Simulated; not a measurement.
# Bi₄Te₃: single-point calculation

System: Bi₄Te₃ (R-3m, 7 atoms in the cell).
Method: DFT PBE, scalar-relativistic, plane waves, PAW, no spin polarisation.

The structure derives from an entry of the Crystallography Open Database. Figures and captions count atoms from 1; the log counts them from 0 in places.

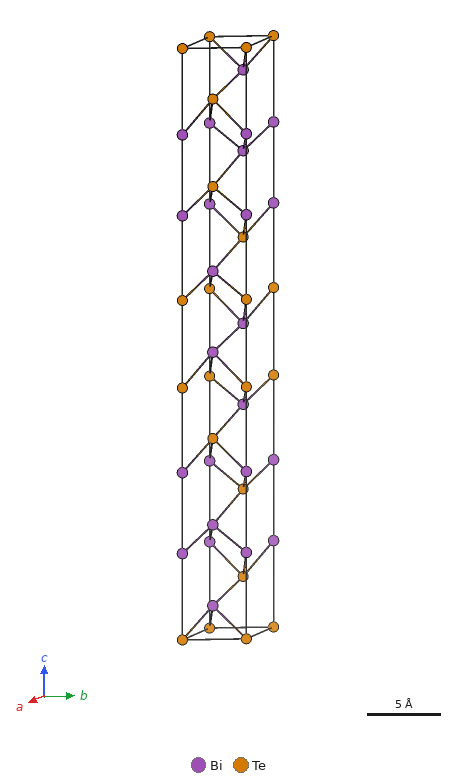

Figure 1. The structure (ball-and-stick view of the cell 3 times as large as that of the calculation, set on its symmetry axes, seen slightly off an axis).

## Input file
```yaml
crystal:
  lattice:
    - [2.2255000846, 1.2848930729, 13.9626692703]
    - [-2.2255000846, 1.2848930729, 13.9626692703]
    - [0.0, -2.5697861458, 13.9626692703]
  atoms:
    - { symbol: Bi, position: [0.7171666667, 0.7171666667, 0.7171666667] }
    - { symbol: Bi, position: [0.2828333333, 0.2828333333, 0.2828333333] }
    - { symbol: Bi, position: [0.146, 0.146, 0.146] }
    - { symbol: Bi, position: [0.854, 0.854, 0.854] }
    - { symbol: Te, position: [0.0, 0.0, 0.0] }
    - { symbol: Te, position: [0.4260333333, 0.4260333333, 0.4260333333] }
    - { symbol: Te, position: [0.5739666667, 0.5739666667, 0.5739666667] }
basis:
  ecutwfc: 420
kpoints:
  mp_grid: { grid: [6, 6, 6] }
hamiltonian:
  xc: pbe
scf:
  occupations: { method: gaussian, width: 0.1 }
output:
  forces: true
  stress: true
  eigenvalues: true
```

Machine: 8 threads of Arm Neoverse V1, 24 GiB of memory available, shared host.

Launch command:
```bash
dft run input.yaml --threads 8 --pin off --max-ram 15360MiB --backend cpu --events-out ev --progress --plain --runs-dir out
```

## Log
```
basis.fft_grid_basis auto: the FFT boxes are laid along the combinations [[1, 0, -1], [0, 1, -1], [0, 0, 1]] of the cell's own vectors, 4.451, 4.451 and 14.197 Å long. The dense box has 30×30×96 points. Along the cell's own vectors, as sized, it would have 96×96×96, 10.24 times as many. Of the 12 symmetry operations that the crystal satisfies within crystal.symmetry.tolerance (time reversal apart; of a slab, those that keep its plane) the dense box along the cell's own vectors carries 12, and the one as laid loses 8 of those. basis.fft_grid_basis: typed keeps the cell's own vectors: state it where this run's energies or levels are differenced outside the engine with another run's, or held beside a run that keeps those vectors.
Engine: dft, aarch64-unknown-linux-gnu
Pseudopotentials: kind: paw
Pseudopotential: Bi, paw, valence charge 15, recommended cutoff 420 eV (normal), Bi.paw
Pseudopotential: Te, paw, valence charge 16, recommended cutoff 420 eV (normal), Te.paw
Functional definition: PBE
  parameter kappa = 0.804
  parameter beta = 0.06672455060314922
  exchange = pbe_x(kappa = kappa, mu = beta*pi^2/3)
  correlation = pbe_c(beta = beta)
Crystal: 7 atoms, lattice volume = 239.560 Å³
Basis set: ecut = 420 eV, 4697 PW (Γ), FFT grids on a1−a3, a2−a3, a3, exchange–correlation on 60×60×192 points (8 copies of the dense FFT grid, shifted against one another)
Bands: 65, of which v1, the nominal top of the filled ones, is band 54 counted from 1 (53 counted from 0)
Symmetry: 12 space group operations
Space group: R-3m (ITA 166), of the structure as read, at distance tolerance 6.2e-5 Å
k-points: 32 of 216
Non-local potential: Bi, projectors of the file, l = 0: 2, l = 1: 2, l = 2: 2, l = 3: 2
Non-local potential: Te, projectors of the file, l = 0: 2, l = 1: 2, l = 2: 2, l = 3: 2
PAW form: soft (Blöchl's): semilocal exchange-correlation on the pseudo side does not see the compensation charge
PAW one-centre angular grid: Bi, 590 points (default); XC on 64 Gauss nodes
PAW one-centre angular grid: Te, 590 points (default); XC on 64 Gauss nodes
Initial density: superposition of atomic densities (neutral atoms: chi_scale 0, normalization atom), corrected by the library's trained network
Initial wavefunctions: pseudopotential atomic-orbital guess
Functional: x = pbe(κ = 0.804, μ = 0.2195149727645171), c = pbe(β = 0.06672455060314922)
SCF iter   1: F=—  HF=-70527.136611 eV  |F-HF|=—  |Δ(HF+E_count)|=         —  Δρ=1.35e-3  dr2=3.08e-2  ethr=1.77e-3  ⟨swp⟩=8.8  Hψ=8967  notcnv=0  defer=2
preconditioner: auto → Resta (q_TF=auto, 2.389 Å⁻¹)  ε∞=4.2  [insulator: Δε(μ)=0.198 eV  Ē_g=8.292 eV  σ=0.100 eV  W_gap=0.83  n_scr=58 (ndim 8)  ℏωp=14.8 eV  f_vac=0.009  D(μ)=0.20/eV (n_scr^D=0)  ε∞_Penn≈4.2]
SCF iter   2: F=—  HF=-70527.130172 eV  |F-HF|=—  |Δ(HF+E_count)|=   6.44e-3  Δρ=6.70e-4  dr2=3.34e-3  ethr=2.85e-5  ⟨swp⟩=2.0  Hψ=3643  notcnv=0  defer=3
SCF iter   3: F=—  HF=-70527.130034 eV  |F-HF|=—  |Δ(HF+E_count)|=   1.38e-4  Δρ=3.72e-4  dr2=8.34e-4  ethr=3.09e-6  ⟨swp⟩=1.5  Hψ=2015  notcnv=0
automatic band count: iteration 3 solves 64 bands in place of 65: the levels show a gap, and the empty bands left out lie too high to hold charge; the band table lists the bands solved (type scf.n_extra_bands for more)
SCF iter   4: F=—  HF=-70527.130029 eV  |F-HF|=—  |Δ(HF+E_count)|=   5.12e-6  Δρ=6.88e-5  dr2=1.15e-5  ethr=7.72e-7  ⟨swp⟩=2.0  Hψ=2417  notcnv=0
SCF iter   5: F=—  HF=-70527.130216 eV  |F-HF|=—  |Δ(HF+E_count)|=   1.87e-4  Δρ=2.46e-5  dr2=1.80e-6  ethr=1.06e-8  ⟨swp⟩=2.0  Hψ=3708  notcnv=0
SCF iter   6: F=—  HF=-70527.130217 eV  |F-HF|=—  |Δ(HF+E_count)|=   1.32e-6  Δρ=6.87e-6  dr2=1.44e-7  ethr=1.67e-9  ⟨swp⟩=2.0  Hψ=2579  notcnv=0
SCF iter   7: F=-70527.130217 eV  HF=-70527.130217 eV  |F-HF|=1.15e-9  |Δ(HF+E_count)|=   1.03e-7  Δρ=2.13e-6  dr2=1.63e-8  ethr=9.26e-11  ⟨swp⟩=10.4  Hψ=9483  notcnv=0
SCF 1 converged in 7 iterations: F = -70527.130217 eV  dr2 = 1.63e-8
  greatest PAW one-centre occupation: 0.998 electrons in one spin orbital (limit 2), on the Te atom at site 6 (counted from 0), in its partial waves of l = 2
SCF converged after 7 iterations
Free energy (F): -70527.130217 eV
Harris-Foulkes:  -70527.130217 eV  (|F-HF|=1.15e-9)
Internal energy: -70527.128887 eV  (E = F + TS)
E sigma→0 (E₀):  -70527.129552 eV
Entropy (-TS):   -0.001330 eV (-0.190 meV/atom)
Fermi energy:    9.658686 eV
--- Per-component energies (eV) ---
  E_band       = -1207.151119
  E_kinetic    = 1747.725021
  E_local      = -9889.934775  (includes V_loc(G=0)·N_el)
  E_nonlocal   = 1310.068432
  E_hartree    = 4398.753789
  E_xc         = -978.158405
  E_vxc        = -889.254310  (∫ρ·V_xc dr)
  E_paw        = -56638.641405  (= ΣΔE_a)
  E_vpaw       = -2283.259552  (= ΣTr[D̂ρ^β])
  E_aug_tail   = -0.002265  (compensation charges beyond the density's cutoff)
  E_ewald      = -10476.939278
  E_smearing   = -0.001330  (= −TS)
  E_closure    = -0.000000  (closes the sum)
  Σ components = -70527.130217   (vs F -70527.130217, Δ=0.00e0)
--- Forces (eV/Å), atoms counted from 1 ---
  atom   1  Bi    -0.00000000    -0.00000000    -0.20618195
  atom   2  Bi     0.00000000     0.00000000     0.20618195
  atom   3  Bi    -0.00000000    -0.00000000     0.37578050
  atom   4  Bi     0.00000000     0.00000000    -0.37578050
  atom   5  Te    -0.00000000     0.00000000     0.00000000
  atom   6  Te     0.00000000     0.00000000    -0.41581415
  atom   7  Te    -0.00000000    -0.00000000     0.41581415
  max |Σ_I F_I| component: 1.11e-16 eV/Å
--- Stress (GPa, compression-positive) ---
        1.206684       0.000000       0.000000
        0.000000       1.206684       0.000000
        0.000000       0.000000       0.478547
  P = ⅓ Tr σ = 0.9640 GPa (9.640 kbar)
--- Band table (eV; the first three rows and the last of 32) ---
  k-point 0: bands = ["-27.5130", "-27.5130", "-27.5125", "-27.5125", "-27.5125", "-27.5125", "-27.5055", "-27.5055", "-27.5055", "-27.5055", "-27.1406", "-27.1300", "-27.1300", "-27.0933", "-27.0933", "-13.8262", "-13.8262", "-13.8254", "-13.8254", "-13.8133", "-13.8124", "-13.8116", "-13.8116", "-13.8110", "-13.8110", "-13.1372", "-13.1372", "-13.0240", "-13.0176", "-13.0176", "-12.8870", "-12.8723", "-12.8723", "-12.7892", "-12.7892", "-3.7618", "-3.3561", "-2.8375", "-1.4886", "-0.6602", "0.9813", "1.4752", "7.0348", "7.2844", "7.5132", "7.5132", "7.5706", "7.5706", "8.0558", "8.2840", "8.2840", "9.0419", "9.0419", "9.2724", "10.2883", "10.2883", "10.4685", "10.5501", "10.6162", "10.6162", "11.8542", "12.0523", "12.0523", "13.9653"]
  k-point 1: bands = ["-27.5129", "-27.5128", "-27.5125", "-27.5125", "-27.5125", "-27.5125", "-27.5055", "-27.5055", "-27.5053", "-27.5053", "-27.1404", "-27.1301", "-27.1300", "-27.0933", "-27.0930", "-13.8274", "-13.8264", "-13.8235", "-13.8227", "-13.8136", "-13.8127", "-13.8121", "-13.8114", "-13.8110", "-13.8108", "-13.1344", "-13.1188", "-13.0230", "-13.0104", "-13.0062", "-12.8920", "-12.8803", "-12.8735", "-12.8131", "-12.7902", "-3.5316", "-3.1508", "-2.6147", "-1.3875", "-0.6283", "0.6747", "1.1666", "6.0162", "6.5440", "6.6706", "7.0033", "7.1050", "7.1983", "7.6704", "7.9254", "8.1645", "8.9498", "9.1144", "9.3332", "10.0857", "10.2097", "10.4148", "11.4223", "11.4326", "11.7158", "12.0647", "12.2229", "12.8384", "13.5044"]
  k-point 2: bands = ["-27.5127", "-27.5127", "-27.5126", "-27.5126", "-27.5125", "-27.5125", "-27.5055", "-27.5055", "-27.5048", "-27.5048", "-27.1402", "-27.1302", "-27.1300", "-27.0932", "-27.0926", "-13.8304", "-13.8292", "-13.8188", "-13.8178", "-13.8167", "-13.8153", "-13.8121", "-13.8108", "-13.8080", "-13.8072", "-13.1289", "-13.0690", "-13.0278", "-12.9821", "-12.9764", "-12.9132", "-12.9036", "-12.8739", "-12.8715", "-12.7922", "-2.8813", "-2.5798", "-2.0377", "-1.2271", "-0.7444", "-0.1587", "0.4498", "4.9424", "5.1231", "6.0308", "6.4252", "6.4896", "6.5850", "7.3744", "7.5294", "7.8770", "8.0082", "8.3255", "8.6244", "10.7661", "10.7932", "11.2878", "11.3925", "11.4373", "11.8997", "12.3498", "12.8966", "13.1106", "13.9324"]
  k-point 31: bands = ["-27.5130", "-27.5130", "-27.5125", "-27.5125", "-27.5125", "-27.5125", "-27.5055", "-27.5055", "-27.5055", "-27.5055", "-27.1406", "-27.1300", "-27.1300", "-27.0933", "-27.0933", "-13.8262", "-13.8262", "-13.8254", "-13.8254", "-13.8133", "-13.8124", "-13.8116", "-13.8116", "-13.8110", "-13.8110", "-13.1372", "-13.1372", "-13.0240", "-13.0176", "-13.0176", "-12.8870", "-12.8723", "-12.8723", "-12.7892", "-12.7892", "-3.6640", "-3.5658", "-2.5430", "-1.9061", "0.0157", "0.2757", "1.7550", "6.8213", "7.5012", "7.5012", "7.5899", "7.5899", "7.7482", "7.7544", "8.2449", "8.2449", "9.1795", "9.1795", "9.4861", "9.8792", "9.8996", "9.8996", "11.0851", "11.0851", "11.3462", "11.4532", "11.8297", "11.8297", "14.0182"]
```

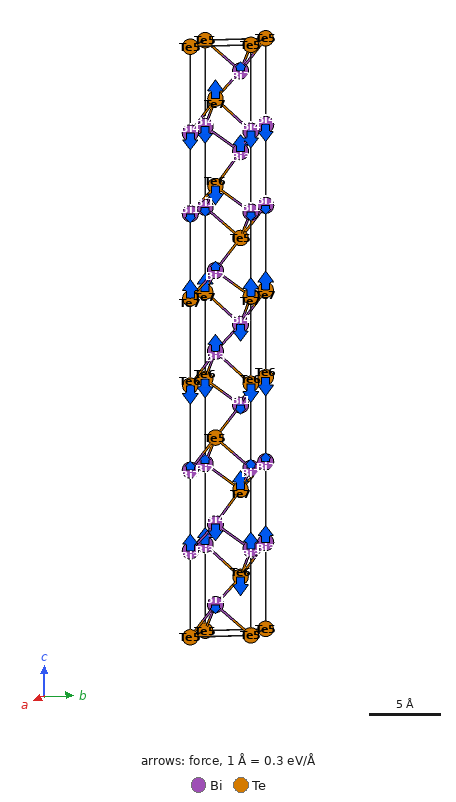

Figure 2. Forces on the atoms as blue arrows (ball-and-stick view of the cell 3 times as large as that of the calculation, set on its symmetry axes, seen slightly off an axis; atoms are numbered from 1 in the order of the input). The largest act on Te6, Te7 (0.42 eV/Å); Bi3, Bi4 (0.38 eV/Å); Bi1, Bi2 (0.21 eV/Å). The geometry is not a stationary point of this energy.

## Summary

```csv
quantity,value
outcome,converged
space group (tolerance 0.01 Å),R-3m (166)
electrons treated,108
free energy,−70527.1302 eV
Fermi energy,9.659 eV
gap on the k-point mesh,0.17 eV
pressure,0.96 GPa
largest force (length of the vector),0.416 eV/Å
wall time,3.5 s (CPU time 26 s)
peak memory,1.2 GiB
```

## Remarks

Spin–orbit coupling is left out, which matters for Bi.
